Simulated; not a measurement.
# ZrO2 (P2_1/c): Sc_Zr, q = +1

Aim: the structure, spin and electronic states of Sc_Zr in ZrO2 (P2_1/c) with charge +1. The model is a cell of 96 host atoms with 1 Zr taken out and 1 Sc put in.

Method: plane-wave PAW DFT, r2SCAN; relaxation and single points of a defect supercell at fixed charge in a uniform background.

## (1) The structure

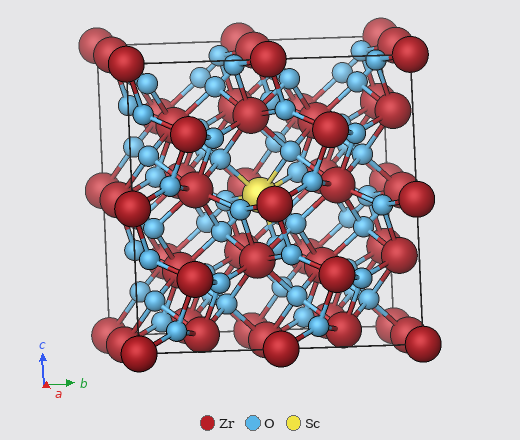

The starting structure, seen slightly off an axis (zirconium red, oxygen blue, scandium yellow). Bonds to atoms that aren't drawn are left out. Some periodic images of atoms are drawn too.

The cell holds 96 atoms: 31 Zr, 64 O and 1 Sc. Cell: a = 10.304 Å, b = 10.454 Å, c = 10.658 Å, α = 90.0°, β = 99.4°, γ = 90.0°. It derives from ZrO2 (space group P2_1/c). Nearest the centre at fractional (0.638, 0.521, 0.605): Sc88 at 0.00 Å, O90 at 2.05 Å, O24 at 2.07 Å, O68 at 2.15 Å, O77 at 2.16 Å, O91 at 2.17 Å, O93 at 2.26 Å, O58 at 2.27 Å. The cell carries charge +1.

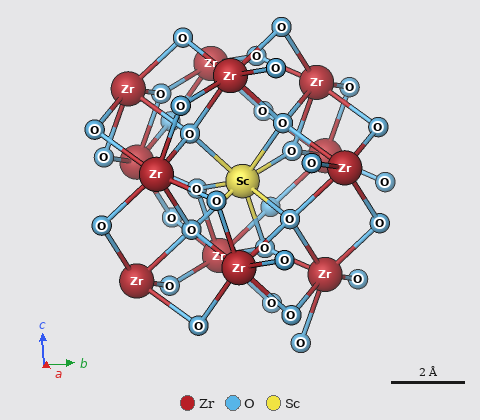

The atoms within 5 Å of the centre.

Screening for the image-charge correction: ε∞ = principal values (4.99, 5.46, 5.48), ε0 = principal values (17.55, 22.75, 24.92), computed on the host (DFPT, PBEsol, on the r2SCAN cell), and a cell off the functional's own equilibrium shifts the ionic part.

The cell's shortest repeat is 10.3 Å.

## (2) Relaxation, r2SCAN

Each atom starts 0.05 Å or so off its site in a random direction. Forces are taken at one point at (¼, ¼, ¼). The cell holds 1 electron fewer than the neutral one, with a uniform background that keeps it neutral on the whole.

qp1.relax/input.yaml

```yaml
crystal:
  lattice:
    - [10.30448712, 0.0, 0.00352834]
    - [0.0, 10.45403705, 0.0]
    - [-1.74354127, 0.0, 10.51483505]
  atoms:
    - { symbol: Zr, position: [0.36192815, 0.47894413, 0.39512011] }
    - { symbol: Zr, position: [0.36192815, 0.27105587, 0.14512011] }
[... 7 atom lines left out ...]
    - { symbol: O, position: [0.22480158, 0.37131398, 0.48895345] }
    - { symbol: O, position: [0.4653976, 0.33315554, 0.32798761] }
[... 1 atom line left out ...]
    - { symbol: Zr, position: [0.36192815, 0.47894413, 0.89512011] }
    - { symbol: Zr, position: [0.36192815, 0.27105587, 0.64512011] }
[... 8 atom lines left out ...]
    - { symbol: O, position: [0.4653976, 0.33315554, 0.82798761] }
    - { symbol: O, position: [0.4653976, 0.41684446, 0.57798761] }
[... 4 atom lines left out ...]
    - { symbol: O, position: [0.0346024, 0.58315554, 0.42201239] }
[... 3 atom lines left out ...]
    - { symbol: O, position: [0.27519842, 0.62131398, 0.26104655] }
[... 1 atom line left out ...]
    - { symbol: O, position: [0.4653976, 0.83315554, 0.32798761] }
[... 2 atom lines left out ...]
    - { symbol: Zr, position: [0.36192815, 0.77105587, 0.64512011] }
[... 2 atom lines left out ...]
    - { symbol: O, position: [0.0346024, 0.58315554, 0.92201239] }
    - { symbol: O, position: [0.0346024, 0.66684446, 0.67201239] }
    - { symbol: O, position: [0.27519842, 0.62868602, 0.51104655] }
[... 1 atom line left out ...]
    - { symbol: O, position: [0.27519842, 0.62131398, 0.76104655] }
[... 1 atom line left out ...]
    - { symbol: O, position: [0.4653976, 0.83315554, 0.82798761] }
    - { symbol: O, position: [0.4653976, 0.91684446, 0.57798761] }
    - { symbol: Zr, position: [0.86192815, 0.47894413, 0.39512011] }
[... 1 atom line left out ...]
    - { symbol: Zr, position: [0.63807185, 0.22894413, 0.35487989] }
[... 4 atom lines left out ...]
    - { symbol: O, position: [0.72480158, 0.37868602, 0.23895345] }
[... 1 atom line left out ...]
    - { symbol: O, position: [0.72480158, 0.37131398, 0.48895345] }
[... 2 atom lines left out ...]
    - { symbol: Zr, position: [0.86192815, 0.47894413, 0.89512011] }
    - { symbol: Zr, position: [0.86192815, 0.27105587, 0.64512011] }
    - { symbol: Zr, position: [0.63807185, 0.22894413, 0.85487989] }
[... 2 atom lines left out ...]
    - { symbol: O, position: [0.5346024, 0.16684446, 0.67201239] }
    - { symbol: O, position: [0.77519842, 0.12868602, 0.51104655] }
    - { symbol: O, position: [0.72480158, 0.37868602, 0.73895345] }
    - { symbol: O, position: [0.77519842, 0.12131398, 0.76104655] }
    - { symbol: O, position: [0.72480158, 0.37131398, 0.98895345] }
    - { symbol: O, position: [0.9653976, 0.33315554, 0.82798761] }
    - { symbol: O, position: [0.9653976, 0.41684446, 0.57798761] }
[... 2 atom lines left out ...]
    - { symbol: Zr, position: [0.63807185, 0.72894413, 0.35487989] }
[... 1 atom line left out ...]
    - { symbol: O, position: [0.5346024, 0.58315554, 0.42201239] }
    - { symbol: O, position: [0.5346024, 0.66684446, 0.17201239] }
    - { symbol: O, position: [0.77519842, 0.62868602, 0.01104655] }
[... 1 atom line left out ...]
    - { symbol: O, position: [0.77519842, 0.62131398, 0.26104655] }
    - { symbol: O, position: [0.72480158, 0.87131398, 0.48895345] }
[... 3 atom lines left out ...]
    - { symbol: Zr, position: [0.86192815, 0.77105587, 0.64512011] }
    - { symbol: Zr, position: [0.63807185, 0.72894413, 0.85487989] }
    - { symbol: Sc, position: [0.63807185, 0.52105587, 0.60487989] }
    - { symbol: O, position: [0.5346024, 0.58315554, 0.92201239] }
    - { symbol: O, position: [0.5346024, 0.66684446, 0.67201239] }
    - { symbol: O, position: [0.77519842, 0.62868602, 0.51104655] }
    - { symbol: O, position: [0.72480158, 0.87868602, 0.73895345] }
    - { symbol: O, position: [0.77519842, 0.62131398, 0.76104655] }
[... 2 atom lines left out ...]
    - { symbol: O, position: [0.9653976, 0.91684446, 0.57798761] }
  host:
    repeats: [2, 2, 2]
    atoms:
      - { symbol: Zr, position: [0.7238563, 0.95788826, 0.79024022] }
      - { symbol: Zr, position: [0.7238563, 0.54211174, 0.29024022] }
      # ... 10 more atoms of the perfect host
total_charge: 1
basis:
  ecutwfc: 500
  xc_grid: 2
hamiltonian:
  xc: r2scan
  pseudopotentials: { kind: paw, paw: { folder: soft_1 } }
kpoints:
  mp_grid: { grid: [1, 1, 1], shift: [0.25, 0.25, 0.25] }
scf:
  occupations: { method: fixed }
  max_iter: 60
output:
  forces: true
  charged_corrections:
    epsilon: [[5.41, 0.0, 0.17], [0.0, 5.46, 0.0], [0.17, 0.0, 5.06]]
    static_epsilon: [[24.57, 0.0, 1.56], [0.0, 22.75, 0.0], [1.56, 0.0, 17.9]]
    defect_position: [0.638072, 0.521056, 0.60488]
relax:
  f_tol: 0.02
  max_steps: 80
  random_displacement: { amplitude: 0.05, seed: 7279 }
checkpoint:
  write: "../qp1.relax.run"
  compress: false
  write_wavefunctions: true
  write_every: 100000
```

Started as:

```bash
$ dft run input.yaml --threads 8 --pin off --max-ram 15073MiB --backend cpu --events-out ev --progress --plain --runs-dir out
```

Numbers of over 12 decimals in the logs are rounded to 6 here.

What it wrote:

```text
[... repeated set-up lines and file paths are left out, and long positions are rounded to six places ...]
Engine: dft, aarch64-unknown-linux-gnu
Pseudopotentials: kind: paw
Pseudopotential: Zr, paw, valence charge 12, recommended cutoff 500 eV (meta_gga), soft_1/Zr.paw
Pseudopotential: O, paw, valence charge 6, recommended cutoff 500 eV (meta_gga), soft_1/O.paw
Pseudopotential: Sc, paw, valence charge 11, recommended cutoff 500 eV (meta_gga), soft_1/Sc.paw
Functional definition: r2SCAN
  parameter k0 = 0.174
  parameter k1 = 0.065
  parameter a1 = 4.9479
  exchange = r2scan_x(k0 = k0, k1 = k1, a1 = a1)
  correlation = r2scan_c
Crystal: 96 atoms, lattice volume = 1132.759 Å³
Basis set: ecut = 500 eV, 28759 PW (Γ), exchange–correlation on 160×160×160 points (8 copies of the dense FFT grid, shifted against one another)
Bands: 479, of which v1, the nominal top of the filled ones, is band 383 counted from 1 (382 counted from 0)
Symmetry: 1 space group operations
k-points: 1
Non-local potential: Zr, projectors of the file, l = 0: 3, l = 1: 2, l = 2: 2, l = 3: 1
Non-local potential: O, projectors of the file, l = 0: 2, l = 1: 2, l = 2: 1
Non-local potential: Sc, projectors of the file, l = 0: 3, l = 1: 2, l = 2: 3, l = 3: 1
PAW form: soft (Blöchl's): semilocal exchange-correlation on the pseudo side does not see the compensation charge
PAW frozen core: Zr, regenerated for the run's functional (the file was generated under x = pbe(κ = 0.804, μ = 0.219515), c = pbe(β = 0.066725))
PAW frozen core: O, regenerated for the run's functional (the file was generated under x = pbe(κ = 0.804, μ = 0.219515), c = pbe(β = 0.066725))
PAW frozen core: Sc, regenerated for the run's functional (the file was generated under x = pbe(κ = 0.804, μ = 0.219515), c = pbe(β = 0.066725))
PAW one-centre angular grid: Zr, 590 points (default); XC on 160 Gauss nodes
PAW one-centre angular grid: O, 302 points (default); XC on 160 Gauss nodes
PAW one-centre angular grid: Sc, 590 points (default); XC on 224 Gauss nodes
Initial density: superposition of atomic densities (chi_scale 0.1, normalization cell, long waves kept (reshape's long-wave potential 0.12 eV rms))
Initial wavefunctions: pseudopotential atomic-orbital guess
Functional: x = r2scan, c = r2scan; τ floored in thin density (d = 2e-4 eV/Å³)
SCF iter   1: F=—  HF=-168771.794255 eV  |F-HF|=—  |Δ(HF+E_count)|=         —  Δρ=6.48e-2  dr2=4.92e1  dr2_τ=8.44e0  ethr=3.10e-3  ⟨swp⟩=5.0  Hψ=1312  notcnv=0  defer=93
preconditioner: auto → Resta (q_TF=auto, 2.556 Å⁻¹)  ε∞=3.7  [insulator: Δε(μ)=0.240 eV  Ē_g=17.813 eV  n_scr=316 (ndim 8)  ℏωp=29.2 eV  f_vac=0.000  ε∞_Penn≈3.7]
SCF iter   2: F=—  HF=-168773.430878 eV  |F-HF|=—  |Δ(HF+E_count)|=    1.64e0  Δρ=4.30e-2  dr2=2.10e1  dr2_τ=1.95e0  ethr=3.10e-3  ⟨swp⟩=2.0  Hψ=770  notcnv=0  defer=91
SCF iter   3: F=—  HF=-168776.409374 eV  |F-HF|=—  |Δ(HF+E_count)|=    2.98e0  Δρ=3.51e-2  dr2=1.80e1  dr2_τ=1.20e0  ethr=2.74e-3  ⟨swp⟩=3.0  Hψ=1164  notcnv=0  defer=91
SCF iter   4: F=—  HF=-168775.082700 eV  |F-HF|=—  |Δ(HF+E_count)|=    1.33e0  Δρ=1.53e-2  dr2=4.43e0  dr2_τ=1.94e-1  ethr=2.34e-3  ⟨swp⟩=2.0  Hψ=518  notcnv=0  defer=93
SCF iter   5: F=—  HF=-168774.994926 eV  |F-HF|=—  |Δ(HF+E_count)|=   8.78e-2  Δρ=1.77e-2  dr2=4.29e0  dr2_τ=2.71e-1  ethr=5.79e-4  ⟨swp⟩=3.0  Hψ=715  notcnv=0  defer=93
SCF iter   6: F=—  HF=-168774.749570 eV  |F-HF|=—  |Δ(HF+E_count)|=   2.45e-1  Δρ=1.05e-2  dr2=2.24e0  dr2_τ=9.96e-2  ethr=5.60e-4  ⟨swp⟩=2.0  Hψ=485  notcnv=0  defer=94
SCF iter   7: F=—  HF=-168774.690602 eV  |F-HF|=—  |Δ(HF+E_count)|=   5.90e-2  Δρ=7.02e-3  dr2=1.04e0  dr2_τ=3.24e-2  ethr=2.93e-4  ⟨swp⟩=2.0  Hψ=513  notcnv=0  defer=94
SCF iter   8: F=—  HF=-168774.660245 eV  |F-HF|=—  |Δ(HF+E_count)|=   3.04e-2  Δρ=5.98e-3  dr2=7.71e-1  dr2_τ=3.54e-2  ethr=1.35e-4  ⟨swp⟩=3.0  Hψ=412  notcnv=0  defer=94
SCF iter   9: F=—  HF=-168774.642284 eV  |F-HF|=—  |Δ(HF+E_count)|=   1.80e-2  Δρ=3.31e-3  dr2=2.41e-1  dr2_τ=4.45e-3  ethr=1.01e-4  ⟨swp⟩=2.0  Hψ=389  notcnv=0  defer=94
SCF iter  10: F=—  HF=-168774.638259 eV  |F-HF|=—  |Δ(HF+E_count)|=   4.03e-3  Δρ=2.52e-3  dr2=1.54e-1  dr2_τ=3.02e-3  ethr=3.14e-5  ⟨swp⟩=2.0  Hψ=389  notcnv=0  defer=94
SCF iter  11: F=—  HF=-168774.638075 eV  |F-HF|=—  |Δ(HF+E_count)|=   1.84e-4  Δρ=2.14e-3  dr2=1.12e-1  dr2_τ=3.26e-3  ethr=2.01e-5  ⟨swp⟩=2.0  Hψ=390  notcnv=0  defer=94
SCF iter  12: F=—  HF=-168774.635839 eV  |F-HF|=—  |Δ(HF+E_count)|=   2.24e-3  Δρ=6.55e-4  dr2=7.67e-3  dr2_τ=4.77e-4  ethr=1.46e-5  ⟨swp⟩=1.0  Hψ=388  notcnv=0  defer=91
SCF iter  13: F=—  HF=-168774.633842 eV  |F-HF|=—  |Δ(HF+E_count)|=   2.00e-3  Δρ=3.65e-4  dr2=2.12e-3  dr2_τ=1.58e-4  ethr=1.00e-6  ⟨swp⟩=1.0  Hψ=479  notcnv=0  defer=93
SCF iter  14: F=—  HF=-168774.633837 eV  |F-HF|=—  |Δ(HF+E_count)|=   4.99e-6  Δρ=4.53e-4  dr2=5.15e-3  dr2_τ=8.86e-5  ethr=2.76e-7  ⟨swp⟩=1.0  Hψ=388  notcnv=0  defer=93  recentre
SCF iter  15: F=—  HF=-168774.633831 eV  |F-HF|=—  |Δ(HF+E_count)|=   5.51e-6  Δρ=3.04e-4  dr2=1.99e-3  dr2_τ=6.53e-5  ethr=2.76e-7  ⟨swp⟩=1.0  Hψ=388  notcnv=0  defer=93
SCF iter  16: F=—  HF=-168774.633800 eV  |F-HF|=—  |Δ(HF+E_count)|=   3.07e-5  Δρ=1.08e-4  dr2=2.46e-4  dr2_τ=3.86e-6  ethr=2.59e-7  ⟨swp⟩=1.0  Hψ=388  notcnv=0  defer=93
SCF iter  17: F=—  HF=-168774.633806 eV  |F-HF|=—  |Δ(HF+E_count)|=   5.64e-6  Δρ=9.59e-5  dr2=1.67e-4  dr2_τ=5.61e-6  ethr=3.21e-8  ⟨swp⟩=1.0  Hψ=388  notcnv=0  defer=93
SCF iter  18: F=—  HF=-168774.633804 eV  |F-HF|=—  |Δ(HF+E_count)|=   2.11e-6  Δρ=3.09e-5  dr2=1.38e-5  dr2_τ=5.54e-7  ethr=2.19e-8  ⟨swp⟩=1.0  Hψ=388  notcnv=0  defer=93
SCF iter  19: F=-168774.633803 eV  HF=-168774.633804 eV  |F-HF|=9.98e-7  |Δ(HF+E_count)|=   1.80e-8  Δρ=1.07e-5  dr2=1.63e-6  dr2_τ=8.09e-8  ethr=1.31e-9  ⟨swp⟩=3.0  Hψ=1053  notcnv=0
SCF 1 converged in 19 iterations: F = -168774.633803 eV  dr2 = 1.63e-6
  greatest PAW one-centre occupation: 1.005 electrons in one spin orbital (limit 2), on the Zr atom at site 86 (counted from 0), in its partial waves of l = 0
relax step   1: F+E_penalty+E_count = -168774.63380290 eV  Δ(F+E_penalty+E_count) = +0.000e0 eV  max|allowed force component| = 1.779e0 eV/Å  Δτ_max = 0.0000 Å  (19 SCF iters, dr2 threshold 1.00e-5 eV, accepted)
[... the SCF cycles and remarks between the steps are left out from here to the last step ...]
relax step   2: F+E_penalty+E_count = -168775.89400439 eV  Δ(F+E_penalty+E_count) = -1.260e0 eV  max|allowed force component| = 9.646e-1 eV/Å  Δτ_max = 0.1275 Å  (14 SCF iters, dr2 threshold 1.00e-4 eV, accepted)
relax step   3: F+E_penalty+E_count = -168776.54506569 eV  Δ(F+E_penalty+E_count) = -6.511e-1 eV  max|allowed force component| = 2.886e-1 eV/Å  Δτ_max = 0.2000 Å  (18 SCF iters, dr2 threshold 5.82e-5 eV, accepted)
relax step   4: F+E_penalty+E_count = -168776.74375722 eV  Δ(F+E_penalty+E_count) = -1.987e-1 eV  max|allowed force component| = 8.623e-2 eV/Å  Δτ_max = 0.1493 Å  (15 SCF iters, dr2 threshold 7.46e-6 eV, accepted)
relax step   5: F+E_penalty+E_count = -168776.75372798 eV  Δ(F+E_penalty+E_count) = -9.971e-3 eV  max|allowed force component| = 5.259e-2 eV/Å  Δτ_max = 0.0312 Å  (15 SCF iters, dr2 threshold 6.64e-7 eV, accepted)
relax step   6: F+E_penalty+E_count = -168776.75495273 eV  Δ(F+E_penalty+E_count) = -1.225e-3 eV  max|allowed force component| = 2.403e-2 eV/Å  Δτ_max = 0.0118 Å  (13 SCF iters, accepted)
SCF iter   1: F=—  HF=-168776.756644 eV  |F-HF|=—  |Δ(HF+E_count)|=         —  Δρ=1.82e-4  dr2=3.85e-4  dr2_τ=3.32e-3  ethr=1.62e-5  ⟨swp⟩=4.0  Hψ=652  notcnv=0  defer=94
SCF iter   2: F=—  HF=-168776.757230 eV  |F-HF|=—  |Δ(HF+E_count)|=   5.87e-4  Δρ=9.16e-4  dr2=2.48e-2  dr2_τ=5.09e-4  ethr=5.03e-8  ⟨swp⟩=2.0  Hψ=862  notcnv=0  defer=92
SCF iter   3: F=—  HF=-168776.758095 eV  |F-HF|=—  |Δ(HF+E_count)|=   8.65e-4  Δρ=2.09e-3  dr2=1.31e-1  dr2_τ=2.58e-3  ethr=5.03e-8  ⟨swp⟩=2.0  Hψ=610  notcnv=0  defer=92  recentre
SCF iter   4: F=—  HF=-168776.756968 eV  |F-HF|=—  |Δ(HF+E_count)|=   1.13e-3  Δρ=1.09e-4  dr2=2.65e-4  dr2_τ=7.71e-6  ethr=5.03e-8  ⟨swp⟩=2.0  Hψ=583  notcnv=0  defer=92
SCF iter   5: F=—  HF=-168776.756985 eV  |F-HF|=—  |Δ(HF+E_count)|=   1.67e-5  Δρ=4.77e-5  dr2=6.06e-5  dr2_τ=2.50e-6  ethr=3.46e-8  ⟨swp⟩=1.0  Hψ=387  notcnv=0  defer=92
SCF iter   6: F=—  HF=-168776.755166 eV  |F-HF|=—  |Δ(HF+E_count)|=   1.82e-3  Δρ=2.36e-5  dr2=1.49e-5  dr2_τ=2.14e-7  ethr=7.91e-9  ⟨swp⟩=1.0  Hψ=387  notcnv=0  defer=92
SCF iter   7: F=—  HF=-168776.755166 eV  |F-HF|=—  |Δ(HF+E_count)|=   1.20e-7  Δρ=7.02e-6  dr2=5.93e-7  dr2_τ=5.52e-8  ethr=1.95e-9  ⟨swp⟩=1.0  Hψ=387  notcnv=0  defer=92
SCF iter   8: F=—  HF=-168776.755167 eV  |F-HF|=—  |Δ(HF+E_count)|=   3.24e-8  Δρ=6.37e-6  dr2=1.09e-6  dr2_τ=2.98e-8  ethr=7.74e-11  ⟨swp⟩=2.0  Hψ=525  notcnv=0  defer=92
SCF iter   9: F=—  HF=-168776.755166 eV  |F-HF|=—  |Δ(HF+E_count)|=   5.18e-9  Δρ=2.03e-6  dr2=1.05e-7  dr2_τ=2.56e-9  ethr=7.74e-11  ⟨swp⟩=1.0  Hψ=387  notcnv=0  defer=92
SCF iter  10: F=-168776.755166 eV  HF=-168776.755166 eV  |F-HF|=4.45e-9  |Δ(HF+E_count)|=   1.37e-9  Δρ=7.90e-7  dr2=7.91e-9  dr2_τ=7.96e-10  ethr=1.31e-11  ⟨swp⟩=3.0  Hψ=1059  notcnv=0
SCF 7 converged in 10 iterations: F = -168776.755166 eV  dr2 = 7.91e-9
relax step   7: F+E_penalty+E_count = -168776.75516649 eV  Δ(F+E_penalty+E_count) = -2.138e-4 eV  max|allowed force component| = 6.043e-3 eV/Å  Δτ_max = 0.0026 Å  (10 SCF iters, accepted)
NSCF: frozen V_eff on 1 k-points
the band table was solved once a step of the walk had ended and its energy, with any forces and stress, was formed, with the checks that follow a solve (1955 applications of the Hamiltonian). They found nothing against the state; [...]
iter 1 solved again at ethr=1.02e-12 eV; its pass at ethr=3.10e-3 eV (dr2=7.79e-9 eV) is discarded
SCF iter   1: F=—  HF=-168776.755166 eV  |F-HF|=—  |Δ(HF+E_count)|=         —  Δρ=7.91e-7  dr2=7.92e-9  dr2_τ=7.98e-10  ethr=1.02e-12  ⟨swp⟩=2.0  Hψ=1703  notcnv=0
SCF iter   2: F=—  HF=-168776.755167 eV  |F-HF|=—  |Δ(HF+E_count)|=   4.42e-9  Δρ=3.54e-6  dr2=3.57e-7  dr2_τ=7.77e-9  ethr=1.02e-12  ⟨swp⟩=3.0  Hψ=1004  notcnv=0  recentre
SCF iter   3: F=—  HF=-168776.755167 eV  |F-HF|=—  |Δ(HF+E_count)|=  8.15e-10  Δρ=4.26e-6  dr2=5.42e-7  dr2_τ=1.13e-8  ethr=1.02e-12  ⟨swp⟩=2.0  Hψ=589  notcnv=0
SCF iter   4: F=-168776.755166 eV  HF=-168776.755166 eV  |F-HF|=1.16e-10  |Δ(HF+E_count)|=   4.95e-9  Δρ=3.52e-7  dr2=1.35e-9  dr2_τ=8.64e-11  ethr=1.02e-12  ⟨swp⟩=1.0  Hψ=871  notcnv=0
SCF 8 converged in 4 iterations: F = -168776.755166 eV  dr2 = 1.35e-9
NSCF: frozen V_eff on 1 k-points
the band table was solved once a step of the walk had ended and its energy, with any forces and stress, was formed, with the checks that follow a solve (1345 applications of the Hamiltonian). They found nothing against the state; [...]
SCF converged after 4 iterations
Free energy (F): -168776.755166 eV
Harris-Foulkes:  -168776.755166 eV  (|F-HF|=1.16e-10)
Internal energy: -168776.755166 eV  (E = F + TS)
E sigma→0 (E₀):  -168776.755166 eV
Fermi energy:    9.777549 eV
--- Per-component energies (eV) ---
  E_band       = -3752.267921
  E_kinetic    = 20901.646153
  E_local      = -40085.974970  (includes V_loc(G=0)·N_el)
  E_nonlocal   = 5659.810352
  E_hartree    = 13984.048541
  E_xc         = -9306.118757
  E_vxc        = -13008.545939  (∫ρ·V_xc dr)
  E_paw        = -103930.712987  (= ΣΔE_a)
  E_vpaw       = -5983.839353  (= ΣTr[D̂ρ^β])
  E_aug_tail   = 0.017031  (compensation charges beyond the density's cutoff)
  E_vtau       = 796.521286  (kinetic-family band-sum trace: ∫τ·v_τ [+ j·A + Jᵃ·Aᵃ] dr)
  E_ewald      = -55992.080810
  E_core_change = -7.389720  (= ΣΔE_core)
  E_smearing   = -0.000000  (= −TS)
  E_closure    = 0.000000  (closes the sum)
  E_deformation_potential = 20.038663  (in the stress; not in F)
  Σ components = -168776.755166   (vs F -168776.755166, Δ=0.00e0)
--- Forces (eV/Å), atoms counted from 1 ---
  atom   1  Zr    -0.00200289    -0.00165133     0.00145971
  atom   2  Zr    -0.00112215    -0.00147884     0.00051387
  [... 21 atoms left out ...]
  atom  24  O      0.00127151    -0.00007958    -0.00058954
  [... 33 atoms left out ...]
  atom  58  O     -0.00219331    -0.00149330    -0.00144921
  [... 9 atoms left out ...]
  atom  68  O     -0.00133171    -0.00025228    -0.00020220
  [... 8 atoms left out ...]
  atom  77  O      0.00108029    -0.00167021     0.00217919
  [... 9 atoms left out ...]
  atom  87  Zr    -0.00226326     0.00287327     0.00145122
  atom  88  Sc     0.00012392    -0.00026588     0.00202926
  [... 1 atom left out ...]
  atom  90  O      0.00541283    -0.00533595    -0.00060015
  atom  91  O     -0.00153697    -0.00478317    -0.00147451
  [... 1 atom left out ...]
  atom  93  O      0.00105033     0.00034885    -0.00305849
  [... 3 atoms left out ...]
  max |Σ_I F_I| component: 3.30e-3 eV/Å
--- Charged-cell corrections in eV (Makov–Payne, q = +1.000 e, ε = [[24.570, 0.000, 1.560], [0.000, 22.750, 0.000], [1.560, 0.000, 17.900]]) ---
  F (periodic)     = -168776.755166  (uncorrected; the corrections below are reported, never added to it)
  E_corr1          = +0.090423  (monopole, q²α_M/2ε̄L, of the cell on which ε is isotropic)
  F Makov-Payne    = -168776.664744  (F + E_corr1; no measured alignment; for a localised charge, not one spread in a band: unchecked)
  no potential alignment in this run, which stands beside a crystal: run the host's input off dft write-host-input, and read the two finished runs by dft place-levels (neither reads a slab, a wire or a sheet, whose cell leaves a vacuum)
--- Band table (eV) ---
  k-point 0: bands = ["-39.2304", "-39.1117", "-39.1011", "-39.0994", [... 471 left out ...] "17.3042", "17.3223", "17.3385", "17.4021"]
--- Relaxed structure (7 steps of the walk, 7 accepted, 0 SCFs on fresh bases) ---
  F+E_penalty+E_count = -168776.75516649 eV   max|allowed force component| = 6.043e-3 eV/Å
  atoms:
    - { symbol: Zr, position: [0.362718, 0.479425, 0.396760] }
    - { symbol: Zr, position: [0.361052, 0.269922, 0.145355] }
    [... 21 atoms left out ...]
    - { symbol: O, position: [0.465746, 0.413417, 0.576829] }
    [... 33 atoms left out ...]
    - { symbol: O, position: [0.726628, 0.369251, 0.488865] }
    [... 9 atoms left out ...]
    - { symbol: O, position: [0.726264, 0.377010, 0.740808] }
    [... 8 atoms left out ...]
    - { symbol: O, position: [0.531917, 0.585755, 0.421553] }
    [... 9 atoms left out ...]
    - { symbol: Zr, position: [0.639098, 0.727598, 0.853169] }
    - { symbol: Sc, position: [0.638209, 0.518418, 0.603305] }
    [... 1 atom left out ...]
    - { symbol: O, position: [0.533060, 0.664740, 0.673423] }
    - { symbol: O, position: [0.776402, 0.628730, 0.508880] }
    [... 1 atom left out ...]
    - { symbol: O, position: [0.777770, 0.623096, 0.762607] }
    [... 3 atoms left out ...]
```

Run time: 3.9 min. Hardware: 8 threads of Arm Neoverse V2, shared host; peak memory 4.3 GiB.

[end of part 1 of 2]

[Logs are printed without paths, hosts, clocks, repeated set-up lines and the standing remarks that a program may print on its own settings, such as how far it seeks lower states.]

[Hosts, paths, dates, database ids (printed as entryN), source tags and the programs' standing remarks are cut or masked in the printed files.]

[A defect's name tells the site on which it was built; relaxed atoms can leave that site.]

[For some hosts the program warned that the k-mesh of the response run may be too coarse for force constants and the static dielectric constant; such warnings are not shown here.]
